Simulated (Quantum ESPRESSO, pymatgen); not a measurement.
# How much do settings move the PBE cell of SnO (Romarchite)?

A determination of SnO (Romarchite) (doi:10.1016/0022-4596(81)90068-2, 1981; from the Crystallography Open Database) has the symmetry P4/nmm by its coordinates and, in the standard setting, a = 3.7986 Å, c = 4.8408 Å; the temperature isn't stated. Of 3 other database entries left by a screen for date, conditions and known doubts (one for each paper, copies merged, outliers from papers on other subjects dropped), 2 agree within 0.3 % on the edges; their volumes differ by +0.1 to +3.8 %. The database also has entries of this formula in Cmc2_1, which weren't examined. The calculations give a static lattice, without the thermal and zero-point expansion that the measured cell holds, so a cell somewhat smaller than measured can be the better one. The base settings aren't converged: a higher cutoff moves the PBE volume by -4.1 %. Before PBE is judged against this, how far do numerical settings move its result?

Method: plane-wave DFT, scalar-relativistic, without spin-orbit coupling; levels PBE, program as each step says, in Quantum ESPRESSO 7.5.

### 1. The structure

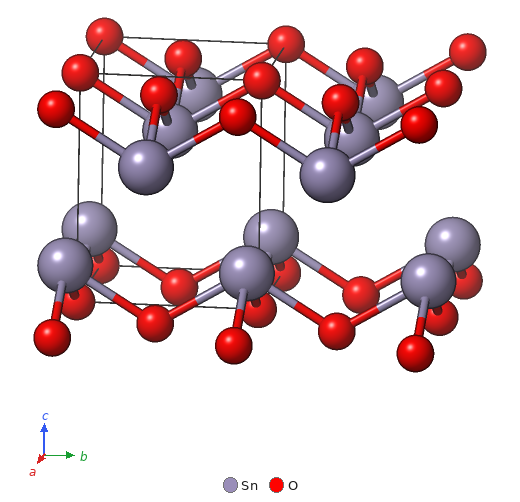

The cell as given, slightly off an axis (tin purple, oxygen red). 2×2×1 cells are drawn. Some periodic images of atoms are drawn too.

### 2. PBE, the base run (Quantum ESPRESSO, GBRV 1.5 ultrasoft)

The work starts with PBE at the base settings of this series. The cutoff is 544 eV.

Contents of pw.in:

```
&control
  calculation = 'vc-relax'
  pseudo_dir = './'
  outdir = './tmp'
  disk_io = 'none'
  tstress = .true.
  tprnfor = .true.
  forc_conv_thr = 3.89e-04
  etot_conv_thr = 1.0e-4
  nstep = 60
/
&system
  ibrav = 0
  nat = 4
  ntyp = 2
  ecutwfc = 40
  ecutrho = 240
  occupations = 'smearing'
  smearing = 'fd'
  degauss = 0.00367
/
&electrons
  conv_thr = 2.0e-08
  mixing_beta = 0.4
  electron_maxstep = 120
/
&ions
/
&cell
  press_conv_thr = 0.15
/
ATOMIC_SPECIES
  Sn 118.710 sn_pbe_v1.4.uspp.F.UPF
  O 15.999 o_pbe_v1.2.uspp.F.UPF
CELL_PARAMETERS angstrom
  3.79860000 0.00000000 0.00000000
  0.00000000 3.79860000 0.00000000
  0.00000000 0.00000000 4.84080000
ATOMIC_POSITIONS crystal
  Sn 0.50000000 0.00000000 0.23690000
  Sn 0.00000000 0.50000000 0.76310000
  O 0.00000000 0.00000000 0.00000000
  O 0.50000000 0.50000000 0.00000000
K_POINTS automatic
  7 7 6 0 0 0
```

The run is started by

```bash
OMP_NUM_THREADS=1 mpirun -n 4 pw.x -nk 4 -in pw.in > pw.x.log
```

Output:

```text
Program PWSCF v.7.5 starts

     This program is part of the open-source Quantum ESPRESSO suite
     for quantum simulation of materials; please cite
         "P. Giannozzi et al., J. Phys.:Condens. Matter 21 395502 (2009);
         "P. Giannozzi et al., J. Phys.:Condens. Matter 29 465901 (2017);
         "P. Giannozzi et al., J. Chem. Phys. 152 154105 (2020);
          URL
     in publications or presentations arising from this work. More details at

     Parallel version (MPI & OpenMP), running on       4 processor cores
     Number of MPI processes:                 4
     Threads/MPI process:                     1

     MPI processes distributed on     1 nodes
     13146 MiB available memory on the printing compute node when the environment starts

     Current dimensions of program PWSCF are:
     Max number of different atomic species (ntypx) = 10
     Max number of k-points (npk) =  40000
     Max angular momentum in pseudopotentials (lmaxx) =  4
     Message from routine setup:
     using ibrav=0 with symmetry is DISCOURAGED, use correct ibrav instead

     K-points division:     npool     =       4
     Subspace diagonalization in iterative solution of the eigenvalue problem:
     a serial algorithm will be used

     G-vector sticks info
     --------------------
     sticks:   dense  smooth     PW     G-vecs:    dense   smooth      PW
     Sum         981     665    193                29593    16149    2645

     Using Slab Decomposition

     bravais-lattice index     =            0
     lattice parameter (alat)  =       7.1783  a.u.
     unit-cell volume          =     471.3688 (a.u.)^3
     number of atoms/cell      =            4
     number of atomic types    =            2
     number of electrons       =        40.00
     number of Kohn-Sham states=           24
     kinetic-energy cutoff     =      40.0000  Ry
     charge density cutoff     =     240.0000  Ry
     scf convergence threshold =      2.0E-08
     mixing beta               =       0.4000
     number of iterations used =            8  plain     mixing
     energy convergence thresh.=      1.0E-04
     force convergence thresh. =      3.9E-04
     press convergence thresh. =      1.5E-01
     Exchange-correlation= SLA  PW   PBE  PBE
                           (   1   4   3   4   0   0   0)
     nstep                     =           60

     celldm(1)=   7.178314  celldm(2)=   0.000000  celldm(3)=   0.000000
     celldm(4)=   0.000000  celldm(5)=   0.000000  celldm(6)=   0.000000

     crystal axes: (cart. coord. in units of alat)
               a(1) = (   1.000000   0.000000   0.000000 )
               a(2) = (   0.000000   1.000000   0.000000 )
               a(3) = (   0.000000   0.000000   1.274364 )

     reciprocal axes: (cart. coord. in units 2 pi/alat)
               b(1) = (  1.000000  0.000000  0.000000 )
               b(2) = (  0.000000  1.000000  0.000000 )
               b(3) = (  0.000000  0.000000  0.784705 )

     PseudoPot. # 1 for Sn read from file:
     ./sn_pbe_v1.4.uspp.F.UPF
     Pseudo is Ultrasoft + core correction, Zval = 14.0
     Generated by new atomic code, or converted to UPF format
     Using radial grid of  891 points,  6 beta functions with:
                l(1) =   0
                l(2) =   0
                l(3) =   1
                l(4) =   1
                l(5) =   2
                l(6) =   2
     Q(r) pseudized with  8 coefficients,  rinner =    1.350   1.350   1.350
                                                       1.350   1.350

     PseudoPot. # 2 for O  read from file:
     ./o_pbe_v1.2.uspp.F.UPF
     Pseudo is Ultrasoft + core correction, Zval =  6.0
     Generated by new atomic code, or converted to UPF format
     Using radial grid of  737 points,  5 beta functions with:
                l(1) =   0
                l(2) =   0
                l(3) =   1
                l(4) =   1
[...]
Q(r) pseudized with  8 coefficients,  rinner =    0.900   0.900   0.900
                                                       0.900   0.900

     atomic species   valence    mass     pseudopotential
     Sn               14.00   118.71000     Sn( 1.00)
     O                 6.00    15.99900     O ( 1.00)

     16 Sym. Ops., with inversion, found ( 8 have fractional translation)

   Cartesian axes

     site n.     atom                  positions (alat units)
         1        Sn     tau(   1) = (   0.5000000   0.0000000   0.3018969  )
         2        Sn     tau(   2) = (   0.0000000   0.5000000   0.9724674  )
         3        O      tau(   3) = (   0.0000000   0.0000000   0.0000000  )
         4        O      tau(   4) = (   0.5000000   0.5000000   0.0000000  )

     number of k points=    40  Fermi-Dirac smearing, width (Ry)=  0.0037
     [... k-point list left out ...]

     Dense  grid:    29593 G-vectors     FFT dimensions: (  36,  36,  45)

     Smooth grid:    16149 G-vectors     FFT dimensions: (  30,  30,  40)

     Estimated max dynamical RAM per process >      54.96 MB

     Estimated total dynamical RAM >     198.18 MB

     Check: negative core charge=   -0.000003

     Initial potential from superposition of free atoms

     starting charge      37.9999, renormalised to      40.0000
[...]
Exchange-correlation= SLA  PW   PBE  PBE
                           (   1   4   3   4   0   0   0)

     celldm(1)=   7.178314  celldm(2)=   0.000000  celldm(3)=   0.000000
     celldm(4)=   0.000000  celldm(5)=   0.000000  celldm(6)=   0.000000

     crystal axes: (cart. coord. in units of alat)
               a(1) = (   1.018212   0.000000   0.000000 )
               a(2) = (   0.000000   1.018212   0.000000 )
               a(3) = (   0.000000   0.000000   1.317549 )

     reciprocal axes: (cart. coord. in units 2 pi/alat)
               b(1) = (  0.982113  0.000000  0.000000 )
               b(2) = (  0.000000  0.982113  0.000000 )
               b(3) = (  0.000000  0.000000  0.758985 )

     PseudoPot. # 1 for Sn read from file:
     ./sn_pbe_v1.4.uspp.F.UPF
     Pseudo is Ultrasoft + core correction, Zval = 14.0
     Generated by new atomic code, or converted to UPF format
     Using radial grid of  891 points,  6 beta functions with:
[...]
Q(r) pseudized with  8 coefficients,  rinner =    1.350   1.350   1.350
                                                       1.350   1.350

     PseudoPot. # 2 for O  read from file:
     ./o_pbe_v1.2.uspp.F.UPF
     Pseudo is Ultrasoft + core correction, Zval =  6.0
     Generated by new atomic code, or converted to UPF format
     Using radial grid of  737 points,  5 beta functions with:
                l(1) =   0
                l(2) =   0
                l(3) =   1
                l(4) =   1
                l(5) =   2
     Q(r) pseudized with  8 coefficients,  rinner =    0.900   0.900   0.900
                                                       0.900   0.900

     atomic species   valence    mass     pseudopotential
     Sn               14.00   118.71000     Sn( 1.00)
     O                 6.00    15.99900     O ( 1.00)

     16 Sym. Ops., with inversion, found ( 8 have fractional translation)

   Cartesian axes

     site n.     atom                  positions (alat units)
         1        Sn     tau(   1) = (   0.5091061   0.0000000   0.3051913  )
         2        Sn     tau(   2) = (   0.0000000   0.5091061   1.0123580  )
         3        O      tau(   3) = (   0.0000000   0.0000000   0.0000000  )
         4        O      tau(   4) = (   0.5091061   0.5091061  -0.0000000  )

     number of k points=    40  Fermi-Dirac smearing, width (Ry)=  0.0037
     [... k-point list left out ...]

     Dense  grid:    31695 G-vectors     FFT dimensions: (  40,  40,  48)

     Smooth grid:    17183 G-vectors     FFT dimensions: (  30,  30,  40)

     Estimated max dynamical RAM per process >      59.95 MB

     Estimated total dynamical RAM >     216.60 MB

     Check: negative core charge=   -0.000003

     Initial potential from superposition of free atoms

     starting charge      37.9999, renormalised to      40.0000
     Starting wfcs are   26 randomized atomic wfcs

[...]
per-process dynamical memory:    55.3 Mb

     Self-consistent Calculation

[...]
c_bands:  1 eigenvalues not converged
[...]
total energy              =    -383.15607713 Ry
[...]
iteration #  9     ecut=    40.00 Ry     beta= 0.40
     Davidson diagonalization with overlap
     ethr =  1.04E-09,  avg # of iterations =  2.6

     total cpu time spent up to now is      108.9 secs

     total energy              =    -383.15607721 Ry
     estimated scf accuracy    <       0.00000010 Ry

     iteration # 10     ecut=    40.00 Ry     beta= 0.40
     Davidson diagonalization with overlap
     ethr =  2.55E-10,  avg # of iterations =  4.5

     total cpu time spent up to now is      109.9 secs

     total energy              =    -383.15607727 Ry
     estimated scf accuracy    <       0.00000004 Ry

     iteration # 11     ecut=    40.00 Ry     beta= 0.40
     Davidson diagonalization with overlap
     ethr =  8.81E-11,  avg # of iterations =  2.0

     total cpu time spent up to now is      110.7 secs

     total energy              =    -383.15607727 Ry
     estimated scf accuracy    <          5.6E-09 Ry

     iteration # 12     ecut=    40.00 Ry     beta= 0.40
     Davidson diagonalization with overlap
     ethr =  1.41E-11,  avg # of iterations =  3.1

     total cpu time spent up to now is      111.6 secs

     total energy              =    -383.15607727 Ry
     estimated scf accuracy    <          7.7E-10 Ry

     iteration # 13     ecut=    40.00 Ry     beta= 0.40
     Davidson diagonalization with overlap
     ethr =  1.93E-12,  avg # of iterations =  3.0

     total cpu time spent up to now is      112.5 secs

     End of self-consistent calculation
     [... eigenvalues left out ...]
     the Fermi energy is     9.2412 ev

!    total energy              =    -383.15607728 Ry
     estimated scf accuracy    <          1.2E-11 Ry
     smearing contrib. (-TS)   =      -0.00000251 Ry
     internal energy E=F+TS    =    -383.15607477 Ry

     The total energy is F=E-TS. E is the sum of the following terms:
     one-electron contribution =    -163.10940406 Ry
     hartree contribution      =     109.28888557 Ry
     xc contribution           =    -100.66158808 Ry
     ewald contribution        =    -228.67396819 Ry

     convergence has been achieved in  13 iterations

     Forces acting on atoms (cartesian axes, Ry/au):

     atom    1 type  1   force =     0.00000000    0.00000000    0.00016327
     atom    2 type  1   force =     0.00000000    0.00000000   -0.00016327
     atom    3 type  2   force =     0.00000000    0.00000000    0.00000000
     atom    4 type  2   force =     0.00000000    0.00000000    0.00000000

     Total force =     0.000231     Total SCF correction =     0.000022

     Computing stress (Cartesian axis) and pressure

          total   stress  (Ry/bohr**3)                   (kbar)     P=        1.39
   0.00000625   0.00000000   0.00000000            0.92        0.00        0.00
   0.00000000   0.00000625   0.00000000            0.00        0.92        0.00
   0.00000000   0.00000000   0.00001589            0.00        0.00        2.34

     Message from routine punch:
     Nothing written, as per user request (disk_io='none')

     [... timings left out ...]
=------------------------------------------------------------------------------=
   JOB DONE.
=------------------------------------------------------------------------------=
```

Elapsed: 1.9 min, on 4 MPI ranks of Arm Neoverse V1, shared host; peak memory 0.38 GiB; 7.6 min of CPU time.

Relaxation path:

| step | energy less that of the first step (eV) | largest force (eV/Å) | volume (Å³) |
| --- | --- | --- | --- |
| 1 | 0.0000 | 0.5552 | 69.85 |
| 2 | -0.0425 | 0.0048 | 71.60 |
| 3 | -0.0494 | 0.2044 | 72.67 |
| 4 | -0.0516 | 0.1875 | 73.07 |
| 5 | -0.0535 | 0.1378 | 73.39 |
| 6 | -0.0551 | 0.0551 | 73.79 |
| 7 | -0.0558 | 0.0057 | 74.11 |
| 8 | -0.0564 | 0.0377 | 74.30 |
| 9 | -0.0572 | 0.0542 | 74.52 |
| 10 | -0.0580 | 0.0475 | 74.80 |
| 11 | -0.0582 | 0.0179 | 74.91 |
| 12 | -0.0583 | 0.0041 | 74.87 |
| 13 | -0.0615 | 0.0042 | 74.87 |

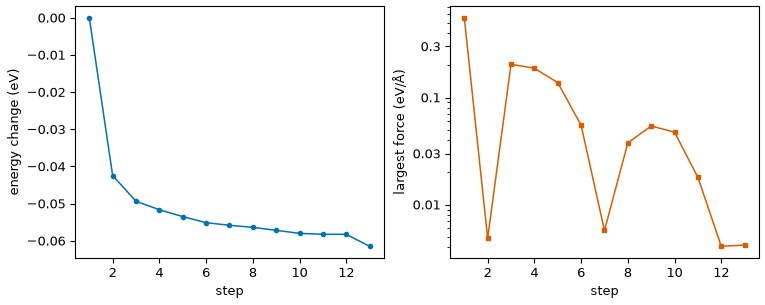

Energy and largest force along the relaxation.

| conventional cell, symmetrised | before | after | change |
| --- | --- | --- | --- |
| a (Å) | 3.799 | 3.868 | +1.8 % |
| b (Å) | 3.799 | 3.868 | +1.8 % |
| c (Å) | 4.841 | 5.005 | +3.4 % |
| volume (Å³/atom) | 17.46 | 18.72 | +7.2 % |

The atoms that moved most (Å, as changes of fractional coordinates times the final cell):

| atom | dx | dy | dz | length |
| --- | --- | --- | --- | --- |
| Sn1 | 0.000 | 0.000 | -0.026 | 0.026 |
| Sn2 | 0.000 | 0.000 | 0.026 | 0.026 |

Final coordinates:

```cif
data_structure
_symmetry_space_group_name_H-M 'P 1'
_symmetry_Int_Tables_number 1
_cell_length_a 3.8678
_cell_length_b 3.8678
_cell_length_c 5.0048
_cell_angle_alpha 90.000
_cell_angle_beta 90.000
_cell_angle_gamma 90.000
_cell_volume 74.87
loop_
_atom_site_label
_atom_site_type_symbol
_atom_site_fract_x
_atom_site_fract_y
_atom_site_fract_z
_atom_site_occupancy
Sn1 Sn 0.50000 0.00000 0.23164 1
Sn2 Sn 0.00000 0.50000 0.76836 1
O3 O 0.00000 0.00000 0.00000 1
O4 O 0.50000 0.50000 0.00000 1
```

Quantum ESPRESSO ends a cell relaxation with one calculation on a basis chosen anew, whose energy isn't comparable with those of the walk. The program keeps the symmetry of the start, so no distortion to lower symmetry was tested.

Conventional cell: a = 3.8678 Å (+1.82 %), c = 5.0048 Å (+3.39 %); volume 18.718 Å³ an atom.

The last calculation, on a fresh basis, leaves +0.14 GPa. That residue limits the comparison, and a cutoff test may show a larger error.

PBE: volume error +7.2 %.

### 3. PBE, cutoff 735 eV

This run takes the base input with another plane-wave cutoff, for wavefunctions and density alike. Stress converges more slowly with the basis than energy does, so cells feel a low cutoff first.

pw.in: that of step 2 with these lines changed.

```diff
@@ -15,4 +15,4 @@
   ntyp = 2
-  ecutwfc = 40
-  ecutrho = 240
+  ecutwfc = 54
+  ecutrho = 324
   occupations = 'smearing'
```

Output:

```text
[banner, memory and clock lines left out]
Program PWSCF v.7.5 starts

          URL

     Message from routine setup:
     using ibrav=0 with symmetry is DISCOURAGED, use correct ibrav instead

     G-vector sticks info

     bravais-lattice index     =            0
     lattice parameter (alat)  =       7.1783  a.u.
     unit-cell volume          =     471.3688 (a.u.)^3
     number of atoms/cell      =            4
[...]
SCF correction compared to forces is large: reduce conv_thr to get better values

     Computing stress (Cartesian axis) and pressure

          total   stress  (Ry/bohr**3)                   (kbar)     P=        2.00
[...]
0.00000000   0.00001589   0.00000000            0.00        2.34        0.00
   0.00000000   0.00000000   0.00000901            0.00        0.00        1.33

     Message from routine punch:
     Nothing written, as per user request (disk_io='none')

     [... timings left out ...]
[key lines of the parts left out:]
!    total energy              =    -383.17430725 Ry
the Fermi energy is     9.7423 ev
convergence has been achieved in  13 iterations
```

It took 2.5 min on 4 MPI ranks; peak memory 0.48 GiB; 10 min of CPU time.

Conventional cell: a = 3.8467 Å (+1.27 %), c = 4.8518 Å (+0.23 %); volume 17.948 Å³ an atom.

The last calculation, on a fresh basis, leaves +0.20 GPa. That residue limits the comparison, and a cutoff test may show a larger error.

PBE, cutoff 735 eV: volume error +2.8 %, against +7.2 % for PBE; the edges move by 3.06 % at most.

### 4. PBE, k-mesh 5×5×4

This run takes the base input with another k-mesh, to see whether the cell has converged in Brillouin-zone sampling.

pw.in: that of step 3 with these lines changed.

```diff
@@ -15,4 +15,4 @@
   ntyp = 2
-  ecutwfc = 54
-  ecutrho = 324
+  ecutwfc = 40
+  ecutrho = 240
   occupations = 'smearing'
@@ -44,2 +44,2 @@
 K_POINTS automatic
-  7 7 6 0 0 0
+  5 5 4 0 0 0
```

Output:

```text
[banner, memory and clock lines left out]
Program PWSCF v.7.5 starts

          URL

     Message from routine setup:
     using ibrav=0 with symmetry is DISCOURAGED, use correct ibrav instead

     G-vector sticks info

     bravais-lattice index     =            0
     lattice parameter (alat)  =       7.1783  a.u.
     unit-cell volume          =     471.3688 (a.u.)^3
     number of atoms/cell      =            4
[...]
Total force =     0.000165     Total SCF correction =     0.000009

     Computing stress (Cartesian axis) and pressure

          total   stress  (Ry/bohr**3)                   (kbar)     P=        1.70
[...]
0.00000000   0.00000822   0.00000000            0.00        1.21        0.00
   0.00000000   0.00000000   0.00001817            0.00        0.00        2.67

     Message from routine punch:
     Nothing written, as per user request (disk_io='none')

     [... timings left out ...]
[key lines of the parts left out:]
!    total energy              =    -383.15602749 Ry
the Fermi energy is     9.2924 ev
convergence has been achieved in  12 iterations
```

Run time: 63 s. Hardware: 4 MPI ranks; peak memory 0.36 GiB; 4.2 min of CPU time.

Conventional cell: a = 3.8676 Å (+1.82 %), c = 5.0104 Å (+3.50 %); volume 18.737 Å³ an atom.

The last calculation, on a fresh basis, leaves +0.17 GPa. That residue limits the comparison, and a cutoff test may show a larger error.

PBE, k-mesh 5×5×4: volume error +7.3 %, against +7.2 % for PBE; the edges move by 0.11 % at most.

(Part 1 of 2 ends here.)

[Logs are printed without paths, hosts, clocks, repeated set-up lines and the standing remarks that a program may print on its own settings, such as how far it seeks lower states.]

[Hosts, paths, dates, database ids (printed as entryN), source tags and the programs' standing remarks are cut or masked in the printed files.]

[Quantum ESPRESSO's closing line is left out.]
